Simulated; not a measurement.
# Ta2H: further runs on a relaxed guess, part 3 of 4

The task, for Ta2H: see whether it has a gap, which orbitals make up the states near it and how charge is shared, tighten the relaxation, compute its phonons and see how the gap depends on the functional.

DFT PBE, scalar-relativistic, plane waves, PAW.

## Step 4: Linear response at Γ

input.yaml

```yaml
crystal:
  lattice:
    - [1.7135454076, -2.3856765626, 0.0]
    - [1.7135454076, 2.3856765626, 0.0]
    - [0.0, 0.0, 4.7992432892]
  atoms:
    - { symbol: Ta, position: [0.0, 0.5, 0.2640225197] }
    - { symbol: Ta, position: [0.5, 0.0, 0.7359774803] }
    - { symbol: H, position: [0.0, 0.0, 0.0] }
basis:
  ecutwfc: 420
kpoints:
  mp_grid: { grid: [16, 16, 10] }
hamiltonian:
  xc: pbe
scf:
  occupations: { method: fermi_dirac, width: 0.15 }
output:
  eigenvalues: true
phonons:
  method: dfpt
  eigenvectors: true
```

Started as:

```sh
$ dft run input.yaml --threads 1 --pin off --max-ram 2560MiB --backend cpu --events-out ev --progress --plain --runs-dir out
```

The program printed:

```text
Warning: RAYON_NUM_THREADS=1 ignored (pool sized by the plan → 1); use --threads N
zone centre: on kpoints.mp_grid the ground state, and the responses unless they are solved on pairs of k-points, stand on 780 of the mesh's 2560 k-points, reduced under 2 symmetry operations, with k and −k counted as one. Each operation leaves every solved displacement unchanged or reverses it
Engine: dft, x86_64-unknown-linux-gnu
Pseudopotentials: kind: paw
Pseudopotential: Ta, paw, valence charge 13, recommended cutoff 420 eV (normal), Ta.paw
Pseudopotential: H, paw, valence charge 1, recommended cutoff 420 eV (normal), H.paw
Functional definition: PBE
  parameter kappa = 0.804
  parameter beta = 0.06672455060314922
  exchange = pbe_x(kappa = kappa, mu = beta*pi^2/3)
  correlation = pbe_c(beta = beta)
Crystal: 3 atoms, lattice volume = 39.238 Å³
Basis set: ecut = 420 eV, 763 PW (Γ), exchange–correlation on 40×40×72 points (8 copies of the dense FFT grid, shifted against one another)
Bands: 18, of which v1, the nominal top of the filled ones, is band 14 counted from 1 (13 counted from 0)
Symmetry: 4 space group operations
k-points: 780 of 2560 (irreducible under 2 space group operations, time reversal used)
Non-local potential: Ta, projectors of the file, l = 0: 3, l = 1: 2, l = 2: 2, l = 3: 1
Non-local potential: H, projectors of the file, l = 0: 2, l = 1: 1
PAW form: soft (Blöchl's): semilocal exchange-correlation on the pseudo side does not see the compensation charge
PAW one-centre angular grid: Ta, 590 points (default); XC on 64 Gauss nodes
PAW one-centre angular grid: H, 110 points (default); XC on 64 Gauss nodes
Initial density: superposition of atomic densities (neutral atoms: chi_scale 0, normalization atom), corrected by the library's trained network
Initial wavefunctions: pseudopotential atomic-orbital guess
Functional: x = pbe(κ = 0.804, μ = 0.2195149727645171), c = pbe(β = 0.06672455060314922)
SCF iter   1: F=—  HF=-19880.898449 eV  |F-HF|=—  |Δ(HF+E_count)|=         —  Δρ=3.38e-3  dr2=4.24e-3  ethr=1.77e-3  ⟨swp⟩=5.1  Hψ=61000  notcnv=0
preconditioner: auto → none  [metal: Δε(μ)=0.001 eV  Ē_g=5.818 eV  σ=0.150 eV  W_gap=0.00  n_scr=6 (ndim 8)  ℏωp=19.7 eV  f_vac=0.000  D(μ)=1.51/eV (n_scr^D=18)  sad-step TF]
SCF iter   2: F=—  HF=-19880.898578 eV  |F-HF|=—  |Δ(HF+E_count)|=   1.28e-4  Δρ=2.02e-3  dr2=1.54e-3  ethr=1.57e-5  ⟨swp⟩=1.8  Hψ=24342  notcnv=0
SCF iter   3: F=—  HF=-19880.898477 eV  |F-HF|=—  |Δ(HF+E_count)|=   1.01e-4  Δρ=3.75e-4  dr2=3.88e-5  ethr=5.72e-6  ⟨swp⟩=2.3  Hψ=20228  notcnv=0
SCF iter   4: F=—  HF=-19880.898462 eV  |F-HF|=—  |Δ(HF+E_count)|=   1.45e-5  Δρ=1.16e-4  dr2=2.92e-6  ethr=1.44e-7  ⟨swp⟩=2.0  Hψ=23070  notcnv=0
SCF iter   5: F=—  HF=-19880.898463 eV  |F-HF|=—  |Δ(HF+E_count)|=   4.66e-7  Δρ=4.08e-5  dr2=2.66e-6  ethr=1.08e-8  ⟨swp⟩=2.0  Hψ=23240  notcnv=0
SCF iter   6: F=—  HF=-19880.898462 eV  |F-HF|=—  |Δ(HF+E_count)|=   6.67e-7  Δρ=8.61e-6  dr2=1.44e-8  ethr=9.84e-9  ⟨swp⟩=2.0  Hψ=18721  notcnv=0
SCF iter   7: F=—  HF=-19880.898462 eV  |F-HF|=—  |Δ(HF+E_count)|=   9.62e-9  Δρ=1.94e-6  dr2=5.70e-10  ethr=5.33e-11  ⟨swp⟩=2.2  Hψ=22025  notcnv=0
SCF iter   8: F=—  HF=-19880.898462 eV  |F-HF|=—  |Δ(HF+E_count)|=  5.93e-10  Δρ=2.72e-7  dr2=1.08e-11  ethr=2.11e-12  ⟨swp⟩=2.4  Hψ=20946  notcnv=0
SCF iter   9: F=-19880.898462 eV  HF=-19880.898462 eV  |F-HF|=1.46e-11  |Δ(HF+E_count)|=  1.46e-11  Δρ=3.45e-8  dr2=1.46e-13  ethr=1.00e-12  ⟨swp⟩=5.3  Hψ=56734  notcnv=0
SCF 1 converged in 9 iterations: F = -19880.898462 eV  dr2 = 1.46e-13
DFPT response loops at Γ: preconditioner auto → Kerker (q_TF=auto, 2.564 Å⁻¹) (partly filled bands, converged f_vac=0.000); β = 1.00, the filter's whole step (`scf.mixing.beta` (0.50) is not read by the response loops under this deck's `scf.mixing.preconditioner`; to damp them name `kerker` or `kerker_dos`, under which they read `scf.mixing.beta`, and type it under 1.00, their step now; both keys bind the ground state too); Broyden in place of MSR1
SCF converged after 9 iterations
Free energy (F): -19880.898462 eV
Harris-Foulkes:  -19880.898462 eV  (|F-HF|=1.46e-11)
Internal energy: -19880.785255 eV  (E = F + TS)
E sigma→0 (E₀):  -19880.841858 eV
Entropy (-TS):   -0.113208 eV (-37.736 meV/atom)
Fermi energy:    17.521118 eV
--- Per-component energies (eV) ---
  E_band       = -235.173111
  E_kinetic    = 745.963188
  E_local      = -1164.952160  (includes V_loc(G=0)·N_el)
  E_nonlocal   = 30.067417
  E_hartree    = 400.438808
  E_xc         = -446.442111
  E_vxc        = -420.445582  (∫ρ·V_xc dr)
  E_paw        = -16793.725092  (= ΣΔE_a)
  E_vpaw       = -226.682517  (= ΣTr[D̂ρ^β])
  E_aug_tail   = -0.001072  (compensation charges beyond the density's cutoff)
  E_ewald      = -2652.134232
  E_smearing   = -0.113208  (= −TS)
  E_closure    = 0.000000  (closes the sum)
  Σ components = -19880.898462   (vs F -19880.898462, Δ=0.00e0)
--- Band table (eV; the first three rows and the last of 780) ---
  k-point 0: bands = ["-49.9063", "-49.8184", "-16.9377", "-16.2732", "-15.9949", "-15.9903", "-15.9668", "-15.9339", "7.8448", "13.1078", "14.4509", "16.8422", "17.7817", "17.7920", "18.2485", "20.5608", "20.9418", "21.0892"]
  k-point 1: bands = ["-49.9045", "-49.8202", "-16.9170", "-16.2668", "-16.0141", "-15.9965", "-15.9671", "-15.9389", "7.9288", "13.0191", "14.5143", "16.7180", "17.7399", "17.8792", "18.2469", "20.5651", "20.9239", "21.0298"]
  k-point 2: bands = ["-49.8994", "-49.8254", "-16.8570", "-16.2485", "-16.0824", "-16.0033", "-15.9680", "-15.9506", "8.1683", "12.7491", "14.6934", "16.4899", "17.5596", "18.1687", "18.2077", "20.5810", "20.6948", "21.0376"]
  k-point 779: bands = ["-49.8037", "-49.7759", "-16.8004", "-16.7392", "-16.5134", "-16.4117", "-16.3791", "-16.2361", "11.0211", "14.5293", "14.5651", "15.4736", "17.8225", "17.8316", "18.2579", "19.0254", "23.4026", "23.7924"]
--- Phonons (Γ-DFPT): 6 representative perturbations + reference, on 780 of 2560 k-points (Σ response iterations 18) ---
  k mesh reduced under 2 symmetry operations, with k and −k counted as one. Each operation leaves every solved displacement unchanged or reverses it
  ASR residual: 5.967e-4 → 0.000e0 eV/Å²; symmetrization residual: 3.037e-7 eV/Å²
  ASR residual per site (eV/Å²): 5.97e-4 5.97e-4 3.28e-5
  Γ frequencies (cm⁻¹): 0.00 0.00 0.00 112.91 147.34 177.32 1012.31 1337.80 1398.85
  non-analytic LO–TO correction: not included (Born effective charges unavailable; polar crystals: no LO–TO splitting at Γ)
```

Run time: 5.4 min. Hardware: 1 thread of Intel Xeon Platinum 8259CL at 2.50GHz (Skylake/Cascade Lake), shared host; peak memory 1.7 GiB.

The optical modes at Γ, the three translations left out (i: imaginary):

| cm⁻¹ | THz | modes |
| --- | --- | --- |
| 113 | 3.38 | 1 |
| 147 | 4.42 | 1 |
| 177 | 5.32 | 1 |
| 1012 | 30.35 | 1 |
| 1338 | 40.11 | 1 |
| 1399 | 41.94 | 1 |

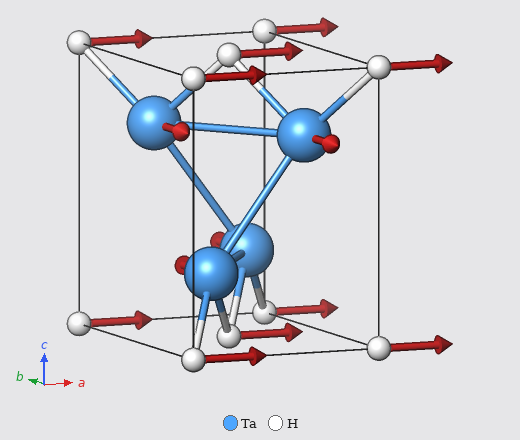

Displacements in the lowest optical mode (113 cm⁻¹), as red arrows in proportion to each atom's move.

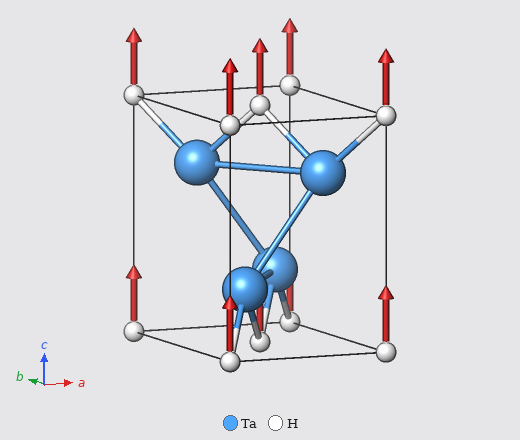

Displacements in the highest mode (1399 cm⁻¹), as red arrows in proportion to each atom's move.

## Step 5: The same geometry with r2SCAN

input.yaml

```yaml
crystal:
  lattice:
    - [1.7118332069, -2.3850048114, 0.0]
    - [1.7118332069, 2.3850048114, 0.0]
    - [0.0, 0.0, 4.7987835576]
  atoms:
    - { symbol: Ta, position: [0.0, 0.5, 0.2643391344] }
    - { symbol: Ta, position: [0.5, 0.0, 0.7356608656] }
    - { symbol: H, position: [0.0, 0.0, 0.0] }
basis:
  ecutwfc: 500
kpoints:
  mp_grid: { grid: [16, 16, 10] }
  band_path:
    path:
      - [[0.0, 0.0, 0.0], [-0.5, 0.5, 0.0], [-0.37879066, 0.62120934, 0.0]]
      - [[0.37879066, 0.37879066, 0.0], [0.0, 0.0, 0.0], [0.0, 0.0, 0.5], [0.37879066, 0.37879066, 0.5]]
      - [[-0.37879066, 0.62120934, 0.5], [-0.5, 0.5, 0.5], [-0.5, 0.5, 0.0]]
      - [[0.0, 0.0, 0.0], [0.0, 0.5, 0.0], [0.0, 0.5, 0.5], [0.0, 0.0, 0.5], [-0.5, 0.5, 0.5]]
    npoints: 14
hamiltonian:
  xc: r2scan
scf:
  occupations: { method: gaussian, width: 0.1 }
  n_extra_bands: 7
output:
  forces: true
  stress: true
  eigenvalues: true
  populations: true
  dos: { projected: true, de: 0.02, nscf_kmesh: { grid: [20, 20, 12] } }
  bader: true
  write_density: true
  write_potential: true
  elf: true
  volumetric_format: npy
```

Started as:

```sh
$ dft run input.yaml --threads 1 --pin off --max-ram 2560MiB --backend cpu --events-out ev --progress --plain --runs-dir out
```

The program printed:

```text
Warning: RAYON_NUM_THREADS=1 ignored (pool sized by the plan → 1); use --threads N
scf.n_extra_bands = 7 over 14 filled bands (N_el = 27.0): the run solves 21 bands
Engine: dft, x86_64-unknown-linux-gnu
Pseudopotentials: kind: paw
Pseudopotential: Ta, paw, valence charge 13, recommended cutoff 500 eV (meta_gga), Ta.paw
Pseudopotential: H, paw, valence charge 1, recommended cutoff 500 eV (meta_gga), H.paw
Functional definition: r2SCAN
  parameter k0 = 0.174
  parameter k1 = 0.065
  parameter a1 = 4.9479
  exchange = r2scan_x(k0 = k0, k1 = k1, a1 = a1)
  correlation = r2scan_c
Crystal: 3 atoms, lattice volume = 39.184 Å³
Basis set: ecut = 500 eV, 1019 PW (Γ), exchange–correlation on 96×96×144 points (64 copies of the dense FFT grid, shifted against one another)
Bands: 21, of which v1, the nominal top of the filled ones, is band 14 counted from 1 (13 counted from 0)
Symmetry: 4 space group operations
Space group: C222 (ITA 21), of the structure as read, at distance tolerance 3.4e-5 Å
k-points: 438 of 2560 (time reversal used)
Non-local potential: Ta, projectors of the file, l = 0: 3, l = 1: 2, l = 2: 2, l = 3: 1
Non-local potential: H, projectors of the file, l = 0: 2, l = 1: 1
PAW form: soft (Blöchl's): semilocal exchange-correlation on the pseudo side does not see the compensation charge
PAW frozen core: Ta, regenerated for the run's functional (the file was generated under x = pbe(κ = 0.804, μ = 0.2195149727645171), c = pbe(β = 0.06672455060314922))
PAW one-centre angular grid: Ta, 590 points (default); XC on 160 Gauss nodes
PAW one-centre angular grid: H, 302 points (default); XC on 160 Gauss nodes
Initial density: superposition of atomic densities (neutral atoms: chi_scale 0, normalization atom), corrected by the library's trained network
Initial wavefunctions: pseudopotential atomic-orbital guess
Functional: x = r2scan, c = r2scan; τ floored in thin density (d = 2e-4 eV/Å³)
SCF iter   1: F=—  HF=-19905.110895 eV  |F-HF|=—  |Δ(HF+E_count)|=         —  Δρ=6.68e-3  dr2=9.83e-3  dr2_τ=4.37e-2  ethr=1.77e-3  ⟨swp⟩=5.7  Hψ=45562  notcnv=0  defer=20
preconditioner: auto → none  [metal: Δε(μ)=0.003 eV  Ē_g=7.842 eV  σ=0.100 eV  W_gap=0.02  n_scr=6 (ndim 8)  ℏωp=19.7 eV  f_vac=0.000  D(μ)=1.43/eV (n_scr^D=6)  sad-step TF]
SCF iter   2: F=—  HF=-19905.147809 eV  |F-HF|=—  |Δ(HF+E_count)|=   3.69e-2  Δρ=4.69e-3  dr2=4.97e-3  dr2_τ=5.64e-4  ethr=3.64e-5  ⟨swp⟩=2.2  Hψ=18904  notcnv=0  defer=699
SCF iter   3: F=—  HF=-19905.149774 eV  |F-HF|=—  |Δ(HF+E_count)|=   1.96e-3  Δρ=9.71e-4  dr2=3.84e-4  dr2_τ=8.04e-5  ethr=1.84e-5  ⟨swp⟩=3.0  Hψ=13623  notcnv=0  defer=699
SCF iter   4: F=—  HF=-19905.149682 eV  |F-HF|=—  |Δ(HF+E_count)|=   9.14e-5  Δρ=5.89e-4  dr2=6.92e-5  dr2_τ=7.93e-6  ethr=1.42e-6  ⟨swp⟩=2.0  Hψ=10843  notcnv=0  defer=699
SCF iter   5: F=—  HF=-19905.149703 eV  |F-HF|=—  |Δ(HF+E_count)|=   2.08e-5  Δρ=6.01e-5  dr2=9.91e-7  dr2_τ=2.09e-7  ethr=2.56e-7  ⟨swp⟩=2.5  Hψ=13154  notcnv=0  defer=699
SCF iter   6: F=—  HF=-19905.149703 eV  |F-HF|=—  |Δ(HF+E_count)|=   2.30e-7  Δρ=1.35e-5  dr2=1.03e-7  dr2_τ=7.11e-9  ethr=3.70e-10  ⟨swp⟩=14.8  Hψ=67554  notcnv=0
SCF iter   7: F=-19905.149703 eV  HF=-19905.149703 eV  |F-HF|=5.13e-8  |Δ(HF+E_count)|=   1.65e-8  Δρ=6.27e-6  dr2=6.02e-8  dr2_τ=1.60e-9  ethr=3.70e-10  ⟨swp⟩=9.4  Hψ=47698  notcnv=0
SCF 1 converged in 7 iterations: F = -19905.149703 eV  dr2 = 6.02e-8
NSCF: frozen V_eff on 158 k-points
NSCF: frozen V_eff on 777 k-points
SCF converged after 7 iterations
Free energy (F): -19905.149703 eV
Harris-Foulkes:  -19905.149703 eV  (|F-HF|=5.13e-8)
Internal energy: -19905.142642 eV  (E = F + TS)
E sigma→0 (E₀):  -19905.146172 eV
Entropy (-TS):   -0.007062 eV (-2.354 meV/atom)
Fermi energy:    17.382894 eV
--- Per-component energies (eV) ---
  E_band       = -261.354483
  E_kinetic    = 747.720121
  E_local      = -1163.901036  (includes V_loc(G=0)·N_el)
  E_nonlocal   = 30.337630
  E_hartree    = 400.293090
  E_xc         = -418.403492
  E_vxc        = -457.447908  (∫ρ·V_xc dr)
  E_paw        = -16846.412296  (= ΣΔE_a)
  E_vpaw       = -241.625132  (= ΣTr[D̂ρ^β])
  E_aug_tail   = -0.000329  (compensation charges beyond the density's cutoff)
  E_vtau       = 22.975420  (kinetic-family band-sum trace: ∫τ·v_τ [+ j·A + Jᵃ·Aᵃ] dr)
  E_ewald      = -2653.263768
  E_core_change = -1.512561  (= ΣΔE_core)
  E_smearing   = -0.007062  (= −TS)
  E_closure    = 0.000000  (closes the sum)
  Σ components = -19905.149703   (vs F -19905.149703, Δ=0.00e0)
--- Forces (eV/Å), atoms counted from 1 ---
  atom   1  Ta     0.00000000    -0.00000000    -0.03955838
  atom   2  Ta     0.00000000     0.00000000     0.03955838
  atom   3  H      0.00000000     0.00000000     0.00000000
  max |Σ_I F_I| component: 6.94e-18 eV/Å
--- Stress (GPa, compression-positive) ---
       -2.058561       0.000000       0.000000
        0.000000      -3.080128       0.000000
        0.000000       0.000000      -3.289416
  P = ⅓ Tr σ = -2.8094 GPa (-28.094 kbar)
--- Band table (eV; the first three rows and the last of 438) ---
  k-point 0: bands = ["-51.8606", "-51.7633", "-18.2616", "-17.5575", "-17.2637", "-17.2602", "-17.2348", "-17.2016", "7.2290", "12.8094", "14.1654", "16.5988", "17.7416", "17.7487", "18.2121", "20.7929", "21.1455", "21.2916", "21.8934", "24.4637", "27.2822"]
  k-point 1: bands = ["-51.8586", "-51.7653", "-18.2398", "-17.5508", "-17.2853", "-17.2655", "-17.2351", "-17.2067", "7.3160", "12.7059", "14.2390", "16.4915", "17.6865", "17.8427", "18.2085", "20.7960", "21.1292", "21.2167", "21.8297", "24.1309", "26.9944"]
  k-point 2: bands = ["-51.8530", "-51.7710", "-18.1766", "-17.5317", "-17.3574", "-17.2728", "-17.2360", "-17.2188", "7.5639", "12.4018", "14.4420", "16.2949", "17.4864", "18.1427", "18.1645", "20.8091", "20.8825", "21.2120", "21.6641", "23.3122", "26.9561"]
  k-point 437: bands = ["-51.7473", "-51.7165", "-18.1160", "-18.0473", "-17.8125", "-17.7054", "-17.6687", "-17.5172", "10.5741", "14.3046", "14.3471", "15.2733", "17.7313", "17.7394", "18.2540", "19.0915", "23.5435", "23.9403", "24.1577", "25.1481", "27.0334"]
--- Löwdin populations: 3 sites ---
  site symbol       q [e]
     0     Ta     12.7986
     1     Ta     12.7986
     2      H      1.1718
  spilling = 0.008554 (of n_electrons = 27.000000)
--- Bader charges: 3 sites ---
  site symbol  charge [e]  shift [e]
     0     Ta      0.3656     0.0013
     1     Ta      0.3656     0.0013
     2      H     -0.7312     0.0026
  estimated error of the sums over rays = 4.9e-4 e
```

It took 4.3 min on 1 thread of Intel Xeon Platinum 8259CL at 2.50GHz (Skylake/Cascade Lake), shared host; peak memory 0.86 GiB.

By site:

```csv
atom,Löwdin electrons,Bader charge (e),Bader volume (Å³)
Ta1,12.80,+0.37,17.3
Ta2,12.80,+0.37,17.3
H3,1.17,-0.73,4.6
```

The Löwdin counts miss 0.23 of the 27 electrons, which the atomic orbitals do not span, so they are no charges.

bands.tsv at the labelled points (eV, zero at the Fermi level; the bands nearest the Fermi level):

```tsv
point	band 10	band 11	band 12	band 13	band 14	band 15	band 16	band 17
Γ	-4.57	-3.22	-0.78	0.36	0.37	0.83	3.41	3.76
Y	-4.56	-3.83	-2.33	-0.30	3.62	4.10	6.04	6.09
C0	-3.43	-3.26	-2.21	-0.87	2.83	3.05	4.05	4.15
Σ0	-3.43	-3.26	-2.21	-0.87	2.83	3.05	4.05	4.15
Γ	-4.57	-3.22	-0.78	0.36	0.37	0.83	3.41	3.76
Z	-6.11	-2.21	-1.12	-0.74	0.38	2.44	3.12	3.26
A0	-2.06	-2.02	-1.94	-1.82	-1.60	3.45	3.57	3.80
E0	-2.06	-2.02	-1.94	-1.82	-1.60	3.45	3.57	3.80
T	-3.08	-3.04	-2.11	0.35	0.36	0.87	1.71	6.16
Y	-4.56	-3.83	-2.33	-0.30	3.62	4.10	6.04	6.09
Γ	-4.57	-3.22	-0.78	0.36	0.37	0.83	3.41	3.76
S	-3.39	-2.71	-1.81	-0.89	-0.85	3.03	3.14	4.36
R	-4.52	-1.80	-1.66	-0.70	0.72	3.35	3.42	4.53
Z	-6.11	-2.21	-1.12	-0.74	0.38	2.44	3.12	3.26
T	-3.08	-3.04	-2.11	0.35	0.36	0.87	1.71	6.16
```

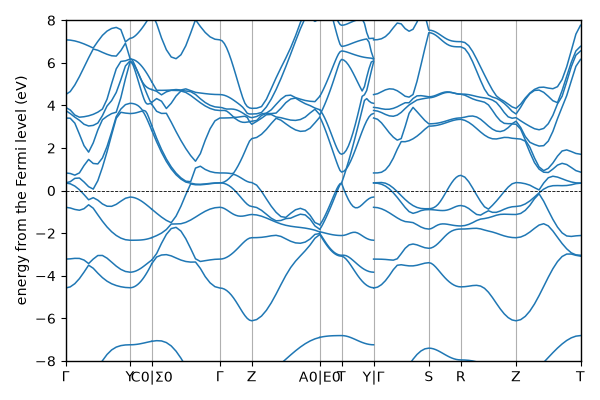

Bands along the path. Deeper bands lie below the window drawn.

States per cell in windows of 1 eV, from dos.tsv and pdos.tsv (zero at the Fermi level):

| from | to | total | Ta 6s | Ta 5d | H 1s |
| --- | --- | --- | --- | --- | --- |
| -8 | -7 | 1.20 | 0.13 | 0.46 | 0.56 |
| -7 | -6 | 0.07 | 0.00 | 0.03 | 0.03 |
| -6 | -5 | 0.10 | 0.07 | 0.02 | 0.00 |
| -5 | -4 | 0.63 | 0.24 | 0.35 | 0.02 |
| -4 | -3 | 1.44 | 0.35 | 1.01 | 0.04 |
| -3 | -2 | 1.70 | 0.13 | 1.48 | 0.04 |
| -2 | -1 | 2.87 | 0.13 | 2.55 | 0.06 |
| -1 | 0 | 2.29 | 0.11 | 2.01 | 0.04 |
| 0 | 1 | 0.83 | 0.03 | 0.75 | 0.00 |
| 1 | 2 | 1.14 | 0.04 | 1.06 | 0.01 |
| 2 | 3 | 1.82 | 0.04 | 1.71 | 0.01 |
| 3 | 4 | 2.22 | 0.06 | 2.08 | 0.02 |
| 4 | 5 | 3.58 | 0.24 | 3.17 | 0.04 |
| 5 | 6 | 1.08 | 0.11 | 0.80 | 0.04 |

A further 17 or so states lie below the table's range.

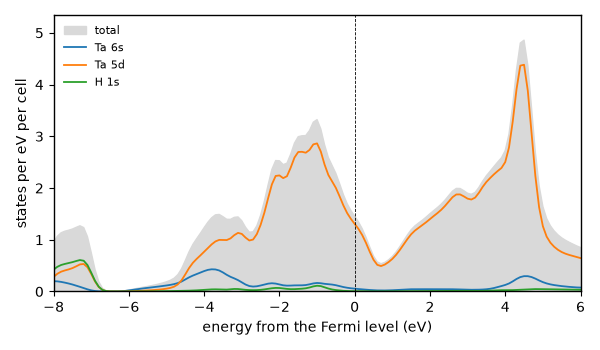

Total and projected density of states, smoothed over about 0.40 eV.

Axes a, b and c in the maps are those of this run's conventional cell (a, b, c = 3.424, 4.770, 4.799 Å).

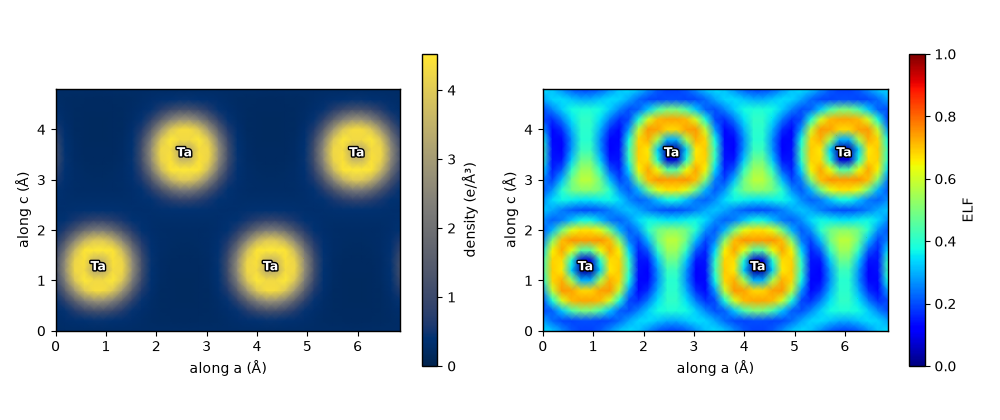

Density (left) and ELF (right) in a lattice plane of the grid's cell (edges 3.42 and 4.80 Å, at 0.250 of the third edge), which holds Ta. Only atoms in the plane are labelled. Both are smooth fields of the valence electrons: close to the nuclei they are not physical.

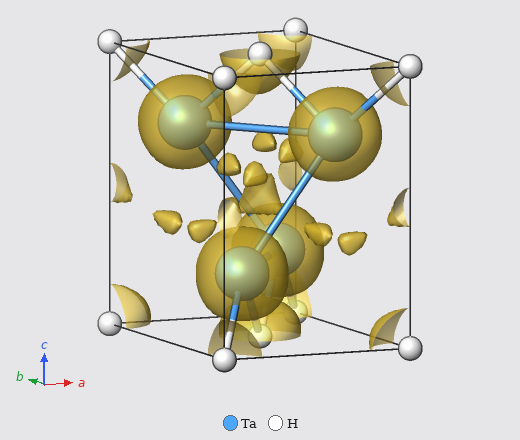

Surface of ELF = 0.59, drawn in one cell.

Outside the cores ELF peaks at 1.00 at H; 0.65 between the atoms, 1.9 Å from Ta.

(Part 3 of 4 ends here.)
